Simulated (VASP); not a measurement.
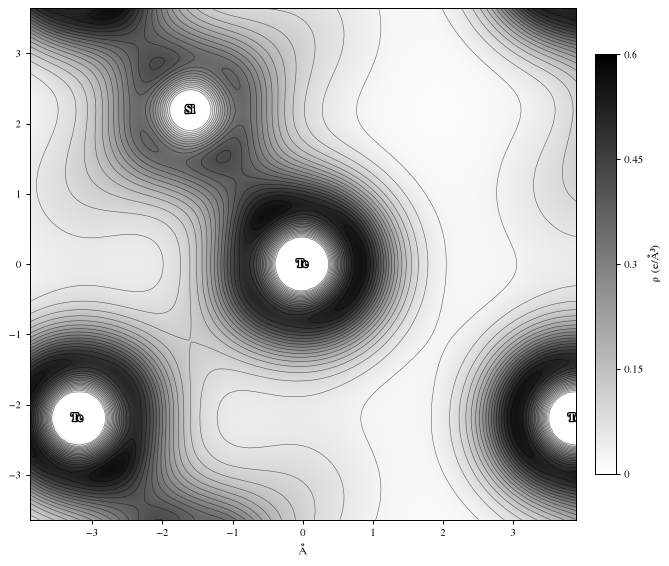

*SiTe$_{2}$. Valence pseudo-density on the (110) plane of the conventional cell.*

Space group P-3m1; a structure from a database of computed crystals, not necessarily the ambient phase; spin-polarised.

Computed with Kohn-Sham DFT of a periodic cell, TPSS with D3, VASP PAW PBE potentials, recommended (VASP 6.6.1).

Core electrons are frozen (PAW), and the valence fields are smoothed inside the atomic spheres.

```xyz
3
Lattice="3.8005 0.0000 0.0000 -1.9002 3.2913 0.0000 0.0000 0.0000 7.0791" Properties=species:S:1:pos:R:3 pbc="T T T"
Te    1.9003    1.0971    1.6041
Te    0.0000    2.1942    5.4750
Si    0.0000    0.0000    0.0000
```

Read the bonding off the picture.

- Atoms in the plane: Te and Si.
- Si–Te (2.72 Å): ρ is about 0.41 e/Å³ halfway.
- Between the atoms the lowest density in this plane is 0.008 e/Å³.

Time and hardware: the VASP run behind this (3 atoms in its input) took 12 min of wall time on one MPI rank of AMD EPYC 9R45 (Zen 5). The host was shared with other jobs.
